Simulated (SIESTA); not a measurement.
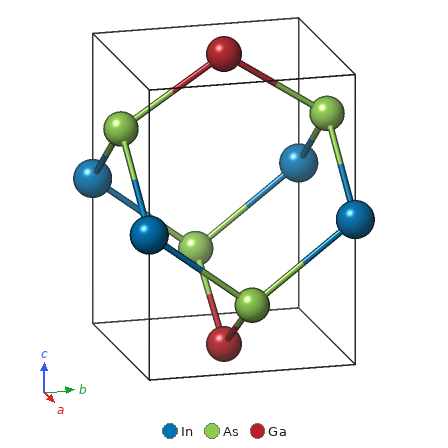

System: InGaAs₂, space group P-4m2 (No. 115). The picture shows the conventional cell.

The given structure:
```xyz
4
Lattice="4.2250 0.0000 0.0000 0.0000 4.2250 0.0000 0.0000 0.0000 5.9621" Properties=species:S:1:pos:R:3 pbc="T T T"
In    0.0000    0.0000    2.9811
As    0.0000    2.1125    1.3804
As    2.1125    0.0000    4.5818
Ga    2.1125    2.1125    0.0000
```

Computed with SIESTA 5.4.2: DFT in numerical atomic orbitals with pseudopotentials, no spin polarisation; energies at scaled volumes of the given cell, shape and fractions fixed, counted from the fit's minimum, third-order Birch-Murnaghan fit. Level: PBEsol.

k mesh 6×6×5; occupations Fermi–Dirac; smearing width 0.05 eV; potentials PseudoDojo 0.4 standard, converted to PSML, two zetas on semicore shells; program settings basis DZP, mesh cutoff 800 Ry.

Predict the energy and pressure against volume. The volume takes the values 25.01, 25.54, 26.07, 26.61, 27.14, 27.67, 28.20 Å³/atom.

A third-order Birch–Murnaghan fit gives V0 = 25.45 Å³/atom, B0 = 64.4 GPa and B′ = 5.2. The energy is 1.54 meV/atom at volume 25.01 Å³/atom and 48.42 meV/atom at 28.20 Å³/atom; the lowest computed point is at volume 25.54 Å³/atom (0.14 meV/atom). The pressure falls from 1.16 GPa at volume 25.01 Å³/atom to −5.04 GPa at 28.20 Å³/atom, and changes sign near 25.45 Å³/atom.

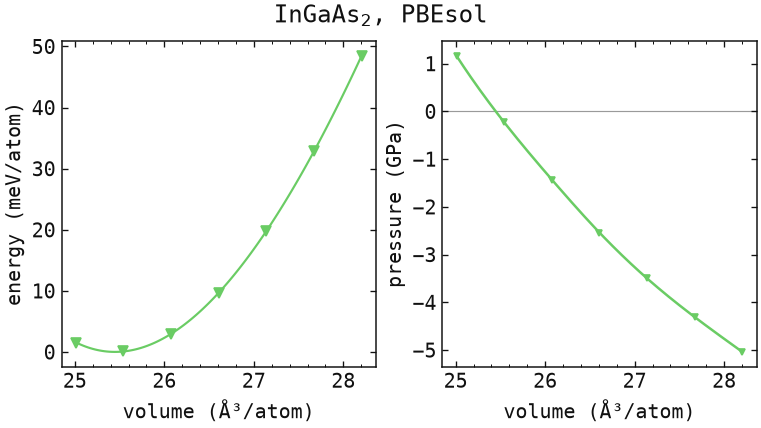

Caveats: mulliken charges of long orbitals; shape and atomic fractions are frozen while scaling, which makes layered, chain and framework solids too stiff.

Run time: the PBEsol equation of state behind this (4 atoms in its input) took 21 min on one thread of Arm Neoverse V1. The host was shared with other jobs, which can slow a run.
